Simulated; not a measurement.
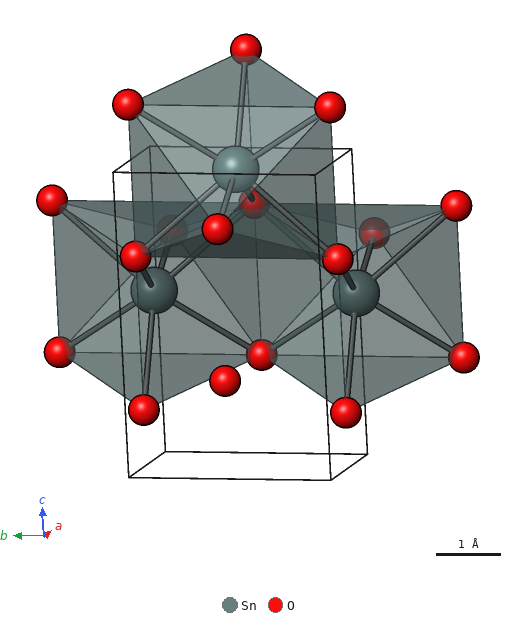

The structure as given in the input (polyhedral view of the cell of the calculation, set on other vectors, seen at an oblique angle; polyhedra are completed across the faces of the cell). An atom can appear more than once, as a periodic image.

## Single-point calculation, with input and output: SnO$_{2}$

- system: SnO$_{2}$ (P2₁/m, 6 atoms in the cell)
- method: DFT LDA+D3(BJ), scalar-relativistic, plane waves, PAW, PAW set soft_1, no spin polarisation

The structure derives from a Materials Project entry. Figures and captions count atoms from 1; the log counts them from 0 in places.

Input
```yaml
crystal:
  lattice:
    - [-1.6079433576, 2.7850395911, 0.0]
    - [1.6079433576, 0.9283465304, 3.8384761035]
    - [3.2158867152, 1.8566930607, -3.8384761035]
  atoms:
    - { symbol: Sn, position: [0.0, 0.9222725193, 0.5344764153] }
    - { symbol: Sn, position: [0.5, 0.5777274807, -0.0344764153] }
    - { symbol: O, position: [0.0, 0.4825746014, 0.6832474256] }
    - { symbol: O, position: [0.5, 1.0104886682, 0.3202209396] }
    - { symbol: O, position: [0.0, 0.4895113318, 0.1797790604] }
    - { symbol: O, position: [0.5, 0.0174253986, 0.8167525744] }
basis:
  ecutwfc: 520.0
kpoints:
  mp_grid: { grid: [8, 8, 6] }
hamiltonian:
  xc: lda
  pseudopotentials: { kind: paw, paw: { folder: soft_1 } }
  dispersion: d3bj
scf:
  occupations: { method: gaussian, width: 0.05 }
output:
  forces: true
  stress: true
  eigenvalues: true
  write_density: true
  write_potential: true
  elf: true
  volumetric_format: npy
```

Hardware: 2 threads of Arm Neoverse N1, 98 GiB of memory available, shared host.

Run as:
```bash
dft run input.yaml --threads 2 --pin off --max-ram 4096MiB --backend cpu --events-out ev --progress --plain --runs-dir out
```

Output
```
Warning: [file] the record states the generating functional pbe (its physics header spells it `PBE`), which answers neither for hamiltonian.xc's functional nor for the lda family's — results may be inconsistent (PPs are generated against a specific XC)
Warning: [file] the record states the generating functional pbe (its physics header spells it `PBE`), which answers neither for hamiltonian.xc's functional nor for the lda family's — results may be inconsistent (PPs are generated against a specific XC)
Warning: the engine holds no damping parameters fitted to this dispersion correction and functional, so the run takes those fitted to pbe (hamiltonian.dispersion, under Limitations)
Engine: dft, aarch64-unknown-linux-gnu
Pseudopotentials: kind: paw
Pseudopotential: Sn, paw, valence charge 14, recommended cutoff 420 eV (normal), [file]
Pseudopotential: O, paw, valence charge 6, recommended cutoff 420 eV (normal), [file]
Functional definition: SPW92
  exchange = slater_x
  correlation = pw_c
Crystal: 6 atoms, lattice volume = 68.758 Å³
Basis set: ecut = 520 eV, 1835 PW (Γ)
Bands: 32, of which v1, the nominal top of the filled ones, is band 26 counted from 1 (25 counted from 0)
Symmetry: 4 space group operations
Space group: P21/m (ITA 11), of the structure as read, at distance tolerance 4.1e-5 Å
k-points: 130 of 384
Non-local potential: Sn, projectors of the file, l = 0: 2, l = 1: 2, l = 2: 2, l = 3: 1
Non-local potential: O, projectors of the file, l = 0: 2, l = 1: 2, l = 2: 1
PAW form: soft (Blöchl's): semilocal exchange-correlation on the pseudo side does not see the compensation charge
PAW frozen core: Sn, regenerated for the run's functional, and the local potential with it (the file was generated under x = pbe(κ = 0.804, μ = 0.2195149727645171), c = pbe(β = 0.06672455060314922))
PAW frozen core: O, regenerated for the run's functional, and the local potential with it (the file was generated under x = pbe(κ = 0.804, μ = 0.2195149727645171), c = pbe(β = 0.06672455060314922))
PAW one-centre angular grid: Sn, 590 points (default); XC on 64 Gauss nodes
PAW one-centre angular grid: O, 110 points (default); XC on 64 Gauss nodes
Initial density: superposition of atomic densities (chi_scale 0.1, normalization cell, long waves kept (reshape's long-wave potential 0.06 eV rms))
Initial wavefunctions: pseudopotential atomic-orbital guess
Functional: x = slater, c = lda
SCF iter   1: F=—  HF=-13981.235657 eV  |F-HF|=—  |Δ(HF+E_count)|=         —  Δρ=6.05e-2  dr2=1.92e0  ethr=3.10e-3  ⟨swp⟩=6.7  Hψ=19373  notcnv=0  defer=1
preconditioner: auto → Resta (q_TF=auto, 2.604 Å⁻¹)  ε∞=3.8  [insulator: Δε(μ)=1.249 eV  Ē_g=19.242 eV  σ=0.050 eV  W_gap=1.00  n_scr=26 (ndim 8)  ℏωp=32.3 eV  f_vac=0.000  D(μ)=0.00/eV (n_scr^D=0)  ε∞_Penn≈3.8]
SCF iter   2: F=—  HF=-13980.843470 eV  |F-HF|=—  |Δ(HF+E_count)|=   3.92e-1  Δρ=3.22e-2  dr2=5.81e-1  ethr=3.10e-3  ⟨swp⟩=2.0  Hψ=5767  notcnv=0  defer=213
SCF iter   3: F=—  HF=-13980.672353 eV  |F-HF|=—  |Δ(HF+E_count)|=   1.71e-1  Δρ=3.95e-3  dr2=1.17e-2  ethr=1.12e-3  ⟨swp⟩=2.7  Hψ=7325  notcnv=0  defer=213
SCF iter   4: F=—  HF=-13980.671420 eV  |F-HF|=—  |Δ(HF+E_count)|=   9.33e-4  Δρ=1.13e-3  dr2=8.28e-4  ethr=2.25e-5  ⟨swp⟩=2.4  Hψ=7996  notcnv=0  defer=213
SCF iter   5: F=—  HF=-13980.671587 eV  |F-HF|=—  |Δ(HF+E_count)|=   1.67e-4  Δρ=2.29e-4  dr2=4.00e-5  ethr=1.59e-6  ⟨swp⟩=2.1  Hψ=6197  notcnv=0  defer=213
SCF iter   6: F=—  HF=-13980.671595 eV  |F-HF|=—  |Δ(HF+E_count)|=   8.20e-6  Δρ=6.31e-5  dr2=1.98e-6  ethr=7.68e-8  ⟨swp⟩=2.1  Hψ=5447  notcnv=0  defer=213
SCF iter   7: F=-13980.671595 eV  HF=-13980.671595 eV  |F-HF|=3.10e-8  |Δ(HF+E_count)|=   2.48e-7  Δρ=1.17e-5  dr2=9.88e-8  ethr=1.92e-10  ⟨swp⟩=15.3  Hψ=37520  notcnv=0
SCF 1 converged in 7 iterations: F = -13980.671595 eV  dr2 = 9.88e-8
  greatest PAW one-centre occupation: 0.997 electrons in one spin orbital (limit 2), on the Sn atom at site 1 (counted from 0), in its partial waves of l = 2
SCF converged after 7 iterations
Free energy (F): -13980.671595 eV
Harris-Foulkes:  -13980.671595 eV  (|F-HF|=3.10e-8)
Internal energy: -13980.671595 eV  (E = F + TS)
E sigma→0 (E₀):  -13980.671595 eV
Fermi energy:    10.495940 eV
--- Per-component energies (eV) ---
  E_band       = -91.395365
  E_kinetic    = 1013.795520
  E_local      = -2988.327798  (includes V_loc(G=0)·N_el)
  E_nonlocal   = 517.116622
  E_hartree    = 1364.051002
  E_xc         = -530.590686
  E_vxc        = -523.860987  (∫ρ·V_xc dr)
  E_paw        = -9064.756490  (= ΣΔE_a)
  E_vpaw       = -838.225832  (= ΣTr[D̂ρ^β])
  E_aug_tail   = 0.000994  (compensation charges beyond the density's cutoff)
  E_ewald      = -4291.815397
  E_disp       = -1.382831  (pairwise vdW)
  E_core_change = 1.237468  (= ΣΔE_core)
  E_smearing   = -0.000000  (= −TS)
  E_closure    = -0.000000  (closes the sum)
  Σ components = -13980.671595   (vs F -13980.671595, Δ=0.00e0)
--- Forces (eV/Å), atoms counted from 1 ---
  atom   1  Sn    -0.74002588    -0.42725414     0.50789179
  atom   2  Sn     0.74002588     0.42725414    -0.50789179
  atom   3  O      0.58036267     0.33507254    -0.31457984
  atom   4  O     -0.24971354    -0.14417218    -0.73285559
  atom   5  O      0.24971354     0.14417218     0.73285559
  atom   6  O     -0.58036267    -0.33507254     0.31457984
  max |Σ_I F_I| component: 1.11e-16 eV/Å
--- Stress (GPa, compression-positive) ---
       -4.555579       0.536259      -2.492766
        0.536259      -5.174798      -1.439199
       -2.492775      -1.439204     -13.879373
  P = ⅓ Tr σ = -7.8699 GPa (-78.699 kbar)
--- Band table (eV; the first three rows and the last of 130) ---
  k-point 0: bands = ["-10.8439", "-10.3460", "-10.2867", "-10.2049", "-10.2044", "-10.0969", "-10.0779", "-10.0651", "-10.0504", "-9.9728", "-9.0975", "-6.9240", "-5.8608", "-5.2953", "2.5803", "3.8133", "5.8535", "5.8628", "7.7218", "8.0712", "8.3746", "8.5130", "8.9613", "9.0920", "9.2930", "9.9336", "10.8949", "13.4609", "16.2736", "17.5464", "18.7628", "20.1817"]
  k-point 1: bands = ["-10.8307", "-10.4457", "-10.2144", "-10.2092", "-10.1937", "-10.0897", "-10.0755", "-10.0493", "-10.0449", "-9.9795", "-9.0224", "-7.1227", "-5.8184", "-5.3011", "2.8928", "3.9623", "5.9223", "5.9598", "7.3761", "8.1114", "8.1463", "8.2147", "8.5366", "9.1192", "9.1822", "9.9880", "11.5830", "13.5515", "16.4973", "17.2956", "18.4631", "20.2513"]
  k-point 2: bands = ["-10.7933", "-10.5604", "-10.2090", "-10.1846", "-10.1656", "-10.0932", "-10.0498", "-10.0464", "-10.0106", "-9.9901", "-8.8139", "-7.5387", "-5.7601", "-5.3183", "3.7408", "4.3216", "5.8463", "6.2403", "6.7220", "7.3249", "7.6324", "7.9864", "8.5426", "8.8491", "9.2903", "10.0658", "12.6115", "13.6936", "16.5413", "17.2663", "17.9714", "19.5594"]
  k-point 129: bands = ["-10.7999", "-10.7999", "-10.3563", "-10.3563", "-10.1019", "-10.1019", "-10.0594", "-10.0594", "-9.9381", "-9.9381", "-6.8678", "-6.8678", "-5.5739", "-5.5739", "2.3116", "2.3116", "4.8642", "4.8642", "6.4794", "6.4794", "7.5254", "7.5254", "8.7224", "8.7224", "9.6450", "9.6450", "15.4242", "15.4242", "17.7432", "17.7432", "19.1557", "19.1557"]
```

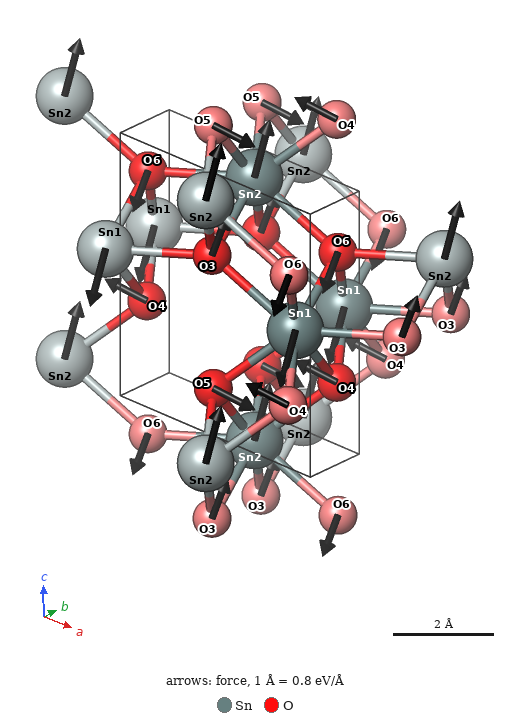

Forces on the atoms as black arrows (ball-and-stick view of the cell of the calculation, set on other vectors, seen slightly off an axis; neighbours outside the cell are drawn fainter; atoms are numbered from 1 in the order of the input). The largest act on Sn1, Sn2 (0.99 eV/Å); O4, O5 (0.79 eV/Å); O3, O6 (0.74 eV/Å). The geometry is not a stationary point of this energy.

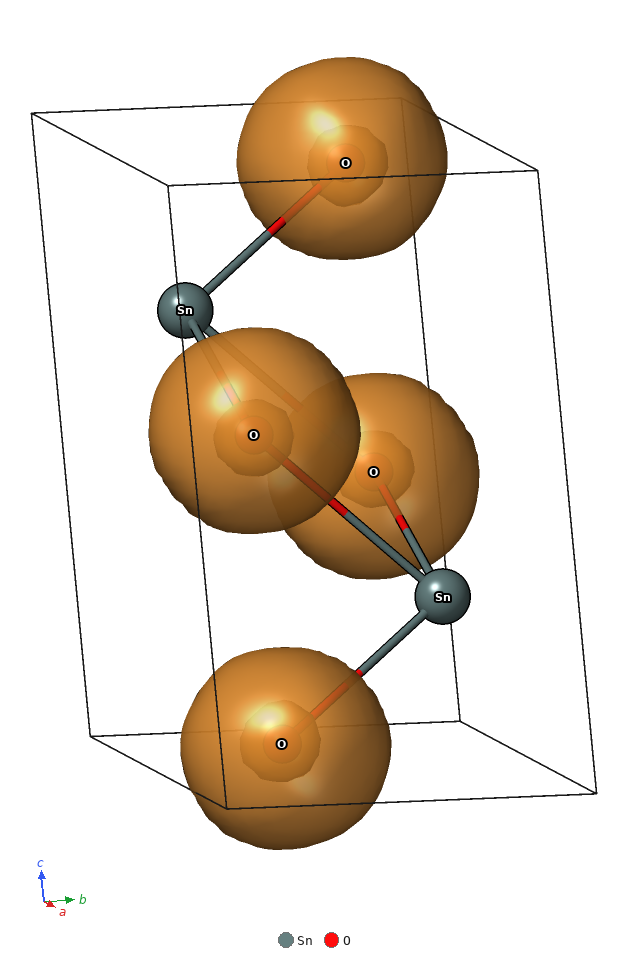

Isosurface of the ELF at 0.65 (orange), seen slightly off an axis. Core shells and regions of very low density are left out. Sticks mark near contacts. The outline is the cell set on symmetry axes. Profiles from the grid: Sn–O (2.08 Å): the ELF is about 0.30 at the midpoint. Sn–O (2.14 Å): the ELF is about 0.25 at the midpoint. In a PAW calculation such maps are meaningful between the atoms, not at the nuclei.

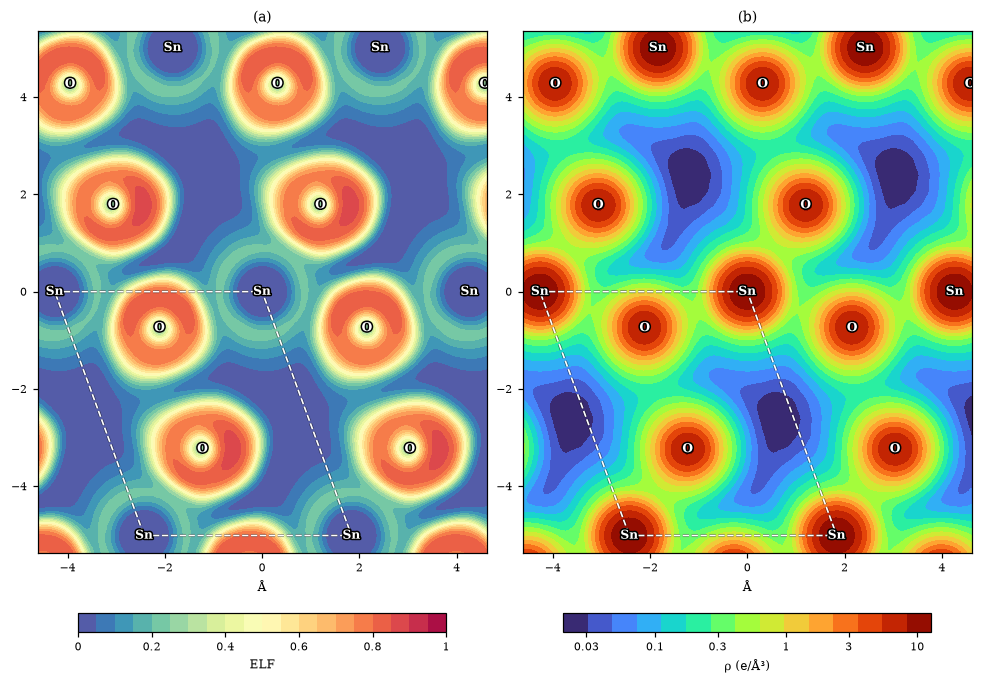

(a) ELF; (b) valence charge density (pseudo) on the (010) plane of the conventional cell. Sn–O (2.14 Å): the density is about 0.56 e/Å³ at the midpoint; the ELF is about 0.25 at the midpoint. Sn–O (2.24 Å): ρ is about 0.44 e/Å³ halfway; the ELF is about 0.20 at the midpoint. Away from the nuclei the density in this plane falls to 0.02 e/Å³ at its lowest.

Key numbers

```csv
quantity,value
outcome,converged
space group (tolerance 0.01 Å),P2₁/m (11)
electrons treated,52
free energy,−13980.6716 eV
Fermi energy,10.496 eV
gap on the k-point mesh,0.80 eV
pressure,−7.87 GPa
largest force (length of the vector),0.994 eV/Å
wall time,26 s (CPU time 51 s)
peak memory,0.52 GiB
```

Remarks

Notes on the run: the PAW datasets were made with another functional; the dispersion correction has no parameters fitted for this combination and takes those fitted for PBE.
